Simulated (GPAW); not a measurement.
# ScHO2 (R-3m): the O K absorption edge, part 2 of 3

What does one-electron theory with a core hole give for the O K edge of ScHO2 (R-3m)?

GPAW 26.7.0; X-ray absorption from dipole matrix elements to empty bands, plane-wave PAW LDA.

So far. Step 2 (Ground state of the crystal): The mesh shows a gap of 3.87 eV, so the hole is first treated in a charged cell, without the excited electron. Step 3 (Spectrum without a core hole, O atom 2): Main maxima below 24 eV (height): 1.4 eV (1.39), 3.7 eV (2.23), 6.1 eV (1.10), 11.4 eV (1.94) and 20.9 eV (0.56). A K edge sees empty p states; the first features are O p mixed into the empty d states of the Sc neighbours, and the broad ones above probably into the cations' higher empty bands.

## Step 5: Spectrum with FCH, O atom 2

The holes are 5.9 Å apart. In GPAW the data set carries the hole's charge, so charge=0 means a charged cell and charge=-1 a neutral one. The excited electron is left out and a uniform background balances the charge. After the field has converged, empty bands are computed with the density fixed and the dipole matrix elements are summed.

xas.py

```python
import numpy as np
from ase import Atoms
from ase.parallel import parprint, paropen
from gpaw import GPAW, PW, FermiDirac, Mixer, MixerDif, setup_paths
from gpaw.test import gen
setup_paths.insert(0, '.')
gen('O', name='fch1s', xcname='LDA', corehole=(1, 0, 1), write_xml=True)
from gpaw.mpi import world
world.barrier()

atoms = Atoms('Sc4O8H4',
    cell=[[0, -3.73335248, -4.53092416],
     [-3.23317809, 1.86667624, -4.53092416],
     [3.23317809, 1.86667624, -4.53092416]],
    scaled_positions=[[0, 0, 0],
     [0.5, 0.5, 0],
     [0.5, 0, 0.5],
     [0, 0.5, 0.5],
     [0.589701, 0.589701, 0.589701],
     [0.089701, 0.089701, 0.589701],
     [0.089701, 0.589701, 0.089701],
     [0.589701, 0.089701, 0.089701],
     [0.410299, 0.410299, 0.410299],
     [0.910299, 0.910299, 0.410299],
     [0.910299, 0.410299, 0.910299],
     [0.410299, 0.910299, 0.910299],
     [0.5, 0.5, 0.5],
     [0, 0, 0.5],
     [0, 0.5, 0],
     [0.5, 0, 0]],
    pbc=True)
atoms.calc = calc = GPAW(legacy_gpaw=True, mode=PW(500, force_complex_dtype=True), xc='LDA', setups={4: 'fch1s'},
    kpts={'size': (4, 4, 4), 'gamma': True}, occupations=FermiDirac(0.02),
    charge=0, mixer=Mixer(0.1, 5, 50), maxiter=150,
    convergence={'density': 0.0001, 'eigenstates': 1e-6}, txt='scf.txt')
energy = atoms.get_potential_energy() + calc.get_reference_energy()
ef = calc.get_fermi_level()
out = dict(energy=energy, fermi=ef, forces=atoms.get_forces().tolist())
parprint(f'all-electron energy {energy:.4f} eV, Fermi level {ef:.4f} eV')
ev = np.array([[calc.get_eigenvalues(k, s) for k in range(len(calc.get_ibz_k_points()))] for s in range(calc.get_number_of_spins())])
out['homo'], out['lumo'], out['counts'] = ev[ev < ef].max(), ev[ev > ef].min(), sorted(set((ev < ef).sum((0, 2)).tolist()))
out['filled'] = (ev[:, 0] < ef).sum(1).tolist()

from ase.units import Ha
from gpaw.xas import dipole_matrix_elements
nb = int(calc.get_number_of_electrons() / 2) + 120
top, nb = nb, nb + 8 + nb // 12
nscf = calc.fixed_density(kpts={'size': (5, 5, 5), 'gamma': True}, nbands=nb,
    convergence={'bands': top, 'eigenstates': 5e-3}, maxiter=60, txt='nscf.txt')
cell = atoms.cell.array
ops = [cell.T @ U.T @ np.linalg.inv(cell.T) for U in nscf.wfs.kd.symmetry.op_scc]
filled = [48]  # bands filled in the ground state, by spin
E = np.arange(-6, 34, 0.1)
fwhm = np.interp(E, [4, 25], [0.9, 3.5])
Y, X, zero, highest = 0, 0, 1e9, 1e9
for spin in range(nscf.get_number_of_spins()):
    wfs = nscf.wfs
    mine = wfs.bd.get_slice()  # this rank's bands
    A = dipole_matrix_elements(wfs.setups[4])
    eps = np.zeros((wfs.kd.nibzkpts, nb))
    d = np.zeros((3, A.shape[1], wfs.kd.nibzkpts, nb), complex)
    for kpt in wfs.kpt_u:
        if kpt.s == spin and 4 in kpt.P_ani:
            eps[kpt.k, mine] = kpt.eps_n * Ha
            d[:, :, kpt.k, mine] = (kpt.weight * wfs.nspins / 2) ** 0.5 * np.inner(A, kpt.P_ani[4])
    world.sum(eps)
    world.sum(d)
    T = np.einsum('amkn,bmkn->abkn', d, d.conj()).real
    T = sum(np.einsum('ai,ijkn,bj->abkn', R, T, R) for R in ops) / len(ops)
    empty = np.ones_like(eps, bool) & (np.arange(nb) >= filled[spin])
    zero, highest = min(zero, eps[empty].min()), min(highest, eps[:, top - 1].min())
    lines = [(eps, T, empty)] if spin == 0 else lines + [(eps, T, empty)]
for eps, T, empty in lines:
    f = np.einsum('aakn->akn', T).reshape(3, -1)
    x = eps.ravel() - zero
    w = np.interp(x, E, fwhm) / 2.35482
    g = np.exp(-0.5 * ((E[:, None] - x) / w) ** 2) / (w * (2 * np.pi) ** 0.5)
    Y = Y + (f * empty.ravel()) @ g.T
    X = X + (f * ~empty.ravel()) @ g.T
out.update(E=E.round(2).tolist(), xas=Y.tolist(), xes=X.tolist(), zero=zero, valid=highest - zero, nk=len(eps), nb=nb)
for i in range(0, len(E), 10):
    parprint(f'{E[i]:7.2f}', *(f'{v:10.3e}' for v in Y[:, i]))
import json
with paropen('out.json', 'w') as f:
    json.dump(out, f)
```

On the command line:

```
> OMP_NUM_THREADS=1 mpirun -n 4 gpaw python xas.py
```

Numbers of over 12 decimals in the logs are rounded to 6 here.

What it wrote:

```text
Input parameters:
  convergence: {density: 0.0001,
                eigenstates: 1e-06}
  kpts: {gamma: True,
         size: (4, 4, 4)}
  maxiter: 150
  mixer: {backend: pulay,
          beta: 0.1,
          method: separate,
          nmaxold: 5,
          weight: 50}
  mode: {ecut: 500.0,
         force_complex_dtype: True,
         name: pw}
  occupations: {fixmagmom: False,
                name: fermi-dirac,
                width: 0.02}
  setups: {4: fch1s}

Initialize ...

[... PAW data sets ...]

Reference energy: -98687.626504  # eV

Spin-paired calculation

[... convergence settings ...]
Symmetries present (total): 2
  [... symmetry matrices ...]

64 k-points: 4 x 4 x 4 Monkhorst-Pack grid + [1/8,1/8,1/8]
24 k-points in the irreducible part of the Brillouin zone
       k-points in crystal coordinates                weights
   0:     0.00000000    0.00000000    0.00000000          1/64
   1:     0.00000000    0.25000000   -0.25000000          2/64
   2:     0.00000000    0.25000000    0.00000000          4/64
   3:     0.00000000    0.25000000    0.25000000          2/64
   4:     0.00000000    0.50000000    0.00000000          2/64
   5:     0.00000000    0.50000000    0.25000000          4/64
   6:     0.00000000    0.50000000    0.50000000          1/64
   7:     0.25000000   -0.25000000   -0.25000000          2/64
   8:     0.25000000    0.00000000   -0.25000000          4/64
   9:     0.25000000    0.00000000    0.00000000          2/64
          ...
  23:     0.50000000    0.50000000    0.50000000          1/64

Wave functions: Plane wave expansion
  Cutoff energy: 500.000 eV
  Number of coefficients (min, max): 4151, 4216
  Pulay-stress correction: 0.000000 eV/Ang^3 (de/decut=0.000000)
  Using FFTW library
  Wavefunction extrapolation:
    Improved wavefunction reuse through dual PAW basis

Occupation numbers: Fermi-Dirac:
  width: 0.0200  # eV

Eigensolver
   Davidson(niter=2)

Densities:
  Coarse grid: 32*32*32 grid
  Fine grid: 64*64*64 grid
  Total Charge: 1.000000

Density mixing:
  Method: separate
  Backend: pulay
  Linear mixing parameter: 0.1
  old densities: 5
  Width of damping distribution: 1.1
  Damping of long wavelength oscillations: 50

[... Hamiltonian set-up ...]
Number of atoms: 16
Number of atomic orbitals: 88
Number of bands in calculation: 62
Number of valence electrons: 96
Bands to converge: occupied

... initialized

Initializing position-dependent things.

Density initialized from atomic densities
Creating initial wave functions:
  62 bands from LCAO basis set

             Sc

         H       H

         O H  Sc O
           O
        Sc      Sc
             O
             H

             O
              O

        O       O

Atomic positions and initial magnetic moments

Positions:
   0 Sc     0.000000    0.000000    0.000000    ( 0.0000,  0.0000,  0.0000)
   1 Sc    -1.616589   -0.933338   -4.530924    ( 0.0000,  0.0000,  0.0000)
   2 Sc     1.616589   -0.933338   -4.530924    ( 0.0000,  0.0000,  0.0000)
   3 Sc     0.000000    1.866676   -4.530924    ( 0.0000,  0.0000,  0.0000)
   4 O     -0.000000    0.000000   -8.015672    ( 0.0000,  0.0000,  0.0000)
   5 O      1.616589    0.933338   -3.484747    ( 0.0000,  0.0000,  0.0000)
   6 O     -1.616589    0.933338   -3.484747    ( 0.0000,  0.0000,  0.0000)
[...]
13 H      1.616589    0.933338   -2.265462    ( 0.0000,  0.0000,  0.0000)
  14 H     -1.616589    0.933338   -2.265462    ( 0.0000,  0.0000,  0.0000)
  15 H      0.000000   -1.866676   -2.265462    ( 0.0000,  0.0000,  0.0000)

Unit cell:
           periodic     x           y           z      points  spacing
  1. axis:    yes    0.000000   -3.733352   -4.530924    32     0.1618
  2. axis:    yes   -3.233178    1.866676   -4.530924    32     0.1618
  3. axis:    yes    3.233178    1.866676   -4.530924    32     0.1618

  Lengths:   5.870877   5.870877   5.870877
  Angles:   66.832115  66.832115  66.832115

Effective grid spacing dv^(1/3) = 0.1711

iter:   1  -158.364587
iter:   2  -151.667014   -0.06  -0.94
iter:   3  -143.139843   +0.38  -1.03
iter:   4  -144.038993   -0.38  -1.37
iter:   5  -144.932064   -0.59  -1.37
iter:   6  -143.542619   -0.46  -1.46
iter:   7  -143.673660   -0.91  -2.03
iter:   8  -143.793837   -1.01  -2.00
iter:   9  -143.953396   -1.11  -1.92
iter:  10  -143.920559   -1.61  -1.84
iter:  11  -143.996603   -1.97  -1.84
iter:  12  -143.566424   -1.22  -1.80
iter:  13  -143.563607   -1.46  -2.15
iter:  14  -143.546645c  -1.67  -2.23
iter:  15  -143.554187c  -2.02  -2.65
iter:  16  -143.551327c  -2.70  -2.75
iter:  17  -143.550127c  -2.50  -2.83
iter:  18  -143.547698c  -3.21  -2.83
iter:  19  -143.547744c  -3.71  -3.03
iter:  20  -143.547610c  -3.65  -3.15
iter:  21  -143.547547c  -3.63  -3.35
iter:  22  -143.547455c  -4.18  -3.60
iter:  23  -143.547419c  -4.94  -3.87
iter:  24  -143.547399c  -5.18  -3.95
iter:  25  -143.547401c  -5.57  -4.15c
iter:  26  -143.547397c  -6.14c -4.31c

Converged after 26 iterations.

Dipole moment: (-0.000000, 0.000000, -0.136668) |e|*Ang

Energy contributions relative to reference atoms: (reference = -98687.626504)

Kinetic:        +57.042020
Potential:      -94.042898
External:        +0.000000
XC:            -107.154405
Entropy (-ST):   -0.000000
Local:           +0.607886
SIC:             +0.000000
--------------------------
Free energy:   -143.547397
Extrapolated:  -143.547397

Showing only first 2 kpts
 Kpt  Band  Eigenvalues  Occupancy
  0    46      2.35394    2.00000
  0    47      2.71800    2.00000
  0    48      6.50741    0.00000
  0    49      6.50741    0.00000

  1    46      2.03059    2.00000
  1    47      2.78949    2.00000
  1    48      6.83302    0.00000
[...]
Fermi level: 3.67781

Gap: 3.718 eV
Transition (v -> c):
  (s=0, k=1, n=47, [0.00, 0.25, -0.25]) -> (s=0, k=0, n=48, [0.00, 0.00, 0.00])
Direct/indirect transitions are different
Direct gap: 3.789 eV
Transition at: (s=0, k=0, n=47, [0.00, 0.00, 0.00])

Forces in eV/Ang:
  0 Sc    0.00000   -0.00000   -0.07821
  1 Sc    1.56979    0.90632   -0.97904
  2 Sc   -1.56979    0.90632   -0.97904
  3 Sc    0.00000   -1.81264   -0.97904
  4 O     0.00000   -0.00001   -0.29728
  5 O    -0.19272   -0.11127   -0.52774
  6 O     0.19272   -0.11127   -0.52774
[...]
13 H     0.02334    0.01347   -0.03976
 14 H    -0.02334    0.01347   -0.03976
 15 H     0.00000   -0.02695   -0.03976
Scalar-relativistic atomic LDA calculation for O (Oxygen, Z=8)
Core hole in 1s state (1s occupation: 1.0)
300 radial gridpoints.
|------------------------------------------------|
|------------------------------------------------|
[... the atom generator's iteration count ...]

Energy contributions:
-------------------------
Kinetic:      +54.046737
XC:            -5.876031
Potential:   -102.458324
-------------------------
Total:        -54.287618

state      eigenvalue         ekin         rmax
-----------------------------------------------
1s^1.0 :   -21.731873    30.611423        0.127
2s^2.0 :    -1.594915     4.066245        0.801
2p^4.0 :    -1.067100     3.825706        0.682
-----------------------------------------------
(units: Bohr and Hartree)

Generating PAW setup
Kinetic energy of the core from tauc = 30.636371
Cutoffs:
rc(s)=1.300
rc(p)=1.130
rc(d)=1.170
rc(vbar)=1.300
rc(comp)=1.260
rc(nct)=1.300

Kinetic energy of the core states: 30.611423
Charge: 1.0
Core electrons: 1.0
Valence electrons: 6.0
Pseudo-core charge: 0.000198
Shape function alpha=6.299
Pseudo-electron charge 5.280306
state    eigenvalue         norm
--------------------------------
2s(2) :    -1.594915     1.065643
*s    :    -0.594915
2p(4) :    -1.067100     0.787205
*p    :    -0.067100
*d    :     0.000000
--------------------------------

Diagonalizing with gridspacing h=0.050

state   all-electron     PAW
-------------------------------
2s:      -1.594915    -1.596334
2p:      -1.067100    -1.073375
*d:                   -0.060686
*f:                   -0.013559
-------------------------------
all-electron energy -98831.1739 eV, Fermi level 3.6778 eV
[...]
31.00  5.738e-05  5.738e-05  5.910e-05
  32.00  4.708e-05  4.708e-05  6.440e-05
  33.00  4.189e-05  4.189e-05  6.336e-05
```

The job ended after 2.3 min (4 MPI ranks of AMD EPYC 7R13 (Zen 3), shared host; peak memory 0.56 GiB; 9.3 min of CPU time).

The O K spectrum, O atom 2, full core hole (charged cell) (energy from the lowest empty level; intensity scaled to a mean of 1 over the first 20 eV; polarised curves are means over the symmetry-equivalent atoms):

```
E (eV)  isotropic  ε ⊥ c  ε ∥ c
  -2.0       0.00   0.00   0.00
  -0.5       0.08   0.06   0.12
   1.0       1.35   1.45   1.16
   2.5       0.88   0.88   0.87
   4.0       0.62   0.71   0.43
   5.5       1.28   1.26   1.32
   7.0       1.21   1.10   1.42
   8.5       1.85   0.78   3.99
  10.0       1.46   0.89   2.59
  11.5       1.07   1.06   1.10
  13.0       0.71   0.75   0.63
  14.5       0.67   0.76   0.50
  16.0       0.70   0.79   0.51
  17.5       0.45   0.43   0.49
  19.0       0.49   0.52   0.42
  20.5       0.62   0.72   0.42
  22.0       0.62   0.71   0.45
  23.5       0.65   0.77   0.42
  25.0       0.71   0.88   0.39
  26.5       0.86   1.07   0.43
  28.0       1.02   1.27   0.53
  29.5       1.01   1.18   0.69
  31.0       0.87   0.86   0.89
```

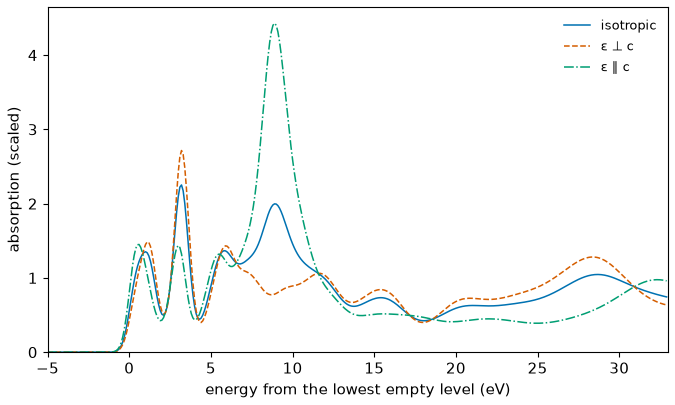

The O K edge, O atom 2, full core hole (charged cell): main maxima at 3.2, 5.8 and 8.9 eV.

Main maxima below 24 eV (height): 1.0 eV (1.35), 3.2 eV (2.25), 5.8 eV (1.37), 8.9 eV (2.00) and 15.4 eV (0.73). 

The hole costs E(hole) − E(ground) = 528.97 eV, and the lowest empty level of the hole cell on the spectrum's mesh lies at 6.51 eV, which puts the zero at 535.48 eV. One term is added: -8.83 eV, since the hole is spin-paired here and a spin-polarised one costs that much less in the free atom (computed apart). The photon energy is then 526.65 eV. The functional and the charged cell's background leave an error in such absolute values: in the free atom LDA prices this hole 4.1 eV below PBE (computed apart), and PBE is itself good to a few eV.

## Step 6: Supercell without a hole, the energy reference

The cell and mesh change for the next run, so it gets a reference energy of its own.

scf.py

```python
import numpy as np
from ase import Atoms
from ase.parallel import parprint, paropen
from gpaw import GPAW, PW, FermiDirac, Mixer, MixerDif, setup_paths
from gpaw.test import gen
setup_paths.insert(0, '.')
gen('O', name='nch1s', xcname='LDA', corehole=(1, 0, 0), write_xml=True)
from gpaw.mpi import world
world.barrier()

atoms = Atoms('Sc2O4H2',
    cell=[[-1.61658904, 2.80001436, 0],
     [1.61658904, 2.80001436, 0],
     [0, -1.86667624, -9.06184831]],
    scaled_positions=[[0, 0, 0],
     [0.5, 0.5, 0.5],
     [0.7948505, 0.7948505, 0.3845515],
     [0.2948505, 0.2948505, 0.8845515],
     [0.7051495, 0.7051495, 0.1154485],
     [0.2051495, 0.2051495, 0.6154485],
     [0.75, 0.75, 0.25],
     [0.25, 0.25, 0.75]],
    pbc=True)
atoms.calc = calc = GPAW(legacy_gpaw=True, mode=PW(500, force_complex_dtype=True), xc='LDA', setups={2: 'nch1s'},
    kpts={'size': (6, 6, 6), 'gamma': True}, occupations=FermiDirac(0.02),
    charge=0, mixer=Mixer(0.1, 5, 50), maxiter=150,
    convergence={'density': 0.0001, 'eigenstates': 1e-6}, txt='scf.txt')
energy = atoms.get_potential_energy() + calc.get_reference_energy()
ef = calc.get_fermi_level()
out = dict(energy=energy, fermi=ef, forces=atoms.get_forces().tolist())
parprint(f'all-electron energy {energy:.4f} eV, Fermi level {ef:.4f} eV')
ev = np.array([[calc.get_eigenvalues(k, s) for k in range(len(calc.get_ibz_k_points()))] for s in range(calc.get_number_of_spins())])
out['homo'], out['lumo'], out['counts'] = ev[ev < ef].max(), ev[ev > ef].min(), sorted(set((ev < ef).sum((0, 2)).tolist()))
out['filled'] = (ev[:, 0] < ef).sum(1).tolist()
import json
with paropen('out.json', 'w') as f:
    json.dump(out, f)
```

On the command line:

```
> OMP_NUM_THREADS=1 mpirun -n 4 gpaw python scf.py
```

What it wrote:

```text
Input parameters:
  convergence: {density: 0.0001,
                eigenstates: 1e-06}
  kpts: {gamma: True,
         size: (6, 6, 6)}
  maxiter: 150
  mixer: {backend: pulay,
          beta: 0.1,
          method: separate,
          nmaxold: 5,
          weight: 50}
  mode: {ecut: 500.0,
         force_complex_dtype: True,
         name: pw}
  occupations: {fixmagmom: False,
                name: fermi-dirac,
[...]
--------------------------------
2s(2) :    -0.872866     1.079797
*s    :     0.127134
2p(4) :    -0.337925     0.876472
*p    :     0.662075
*d    :     0.000000
--------------------------------

Diagonalizing with gridspacing h=0.050

state   all-electron     PAW
-------------------------------
2s:      -0.872866    -0.873954
2p:      -0.337925    -0.341740
*d:                    0.050276
*f:                    0.077289
-------------------------------
all-electron energy -49680.0738 eV, Fermi level 3.4073 eV
[key lines of the parts left out:]
Converged after 27 iterations.
Dipole moment: (0.000000, 0.000000, -0.000000) |e|*Ang
Free energy:    -60.927192
Fermi level: 3.40732
```

The job ended after 33 s (4 MPI ranks; peak memory 0.24 GiB).

(Continued in part 3 of 3.)

[Banner, clock and machine lines of the logs are left out without a mark of their own.]

[Logs are printed without paths, hosts, clocks, repeated set-up lines and the standing remarks that a program may print on its own settings, such as how far it seeks lower states.]

[Hosts, paths, dates, database ids (printed as entryN), source tags and the programs' standing remarks are cut or masked in the printed files.]

[Lists of maxima count a maximum above −3 eV only where it reaches 4 % of the highest in the window and stands out from its surroundings by 2 % of it (1.5 % where it reaches 55 %); shoulders and weaker maxima are passed over, and of the rest the first, up to two pre-edge ones and the few strongest are named.]
